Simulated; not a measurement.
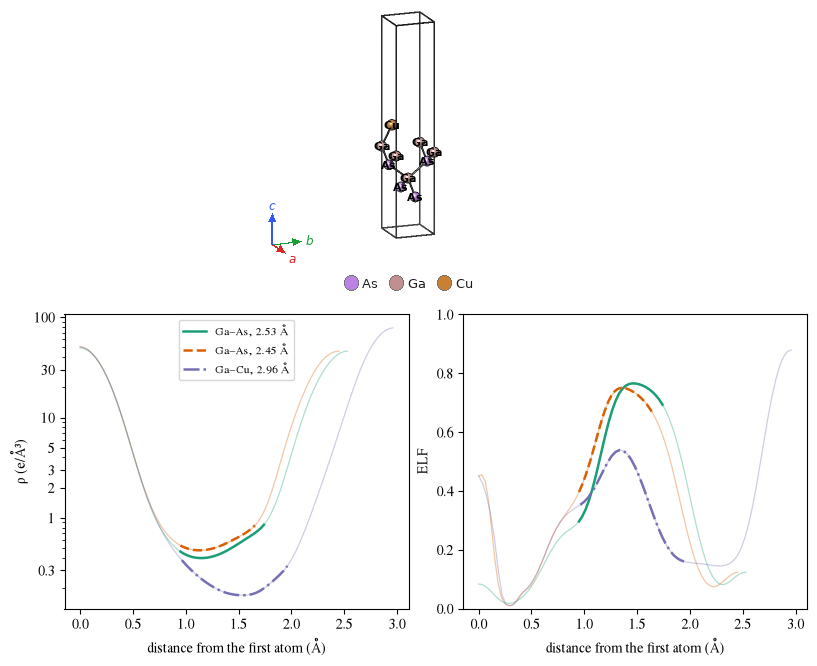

Ga2CuAs2 (slab). Valence pseudo-density and ELF along straight lines between neighbouring atoms. Thin, pale parts lie inside the atomic spheres. The structure is drawn too.

A point of a scan over the structure, not its minimum; not relaxed (largest force 0.9 eV/Å); PAW files of the earlier set (soft_1); spin-polarised.

Method: DFT PBE+D3(BJ), scalar-relativistic, plane waves, PAW.

The density is the valence pseudo-density of a PAW calculation; it isn't the true density close to the nuclei.

What can be read from the curves?

Ga–As (2.53 Å): ρ is about 0.42 e/Å³ halfway; the ELF peaks at about 0.75 between the atoms.
Ga–As (2.45 Å): ρ is about 0.49 e/Å³ halfway; the ELF peaks at about 0.75 between the atoms.
Ga–Cu (2.96 Å): ρ is about 0.17 e/Å³ halfway; the ELF is about 0.50 at the midpoint.

Timing: a run of the PBE+D3(BJ) single point behind this (5 atoms in its input) needed 2.3 min (wall time) on one thread of Arm Neoverse V2, with a peak memory of 0.88 GiB. The host was shared, so the time is rough. The program was a development build.
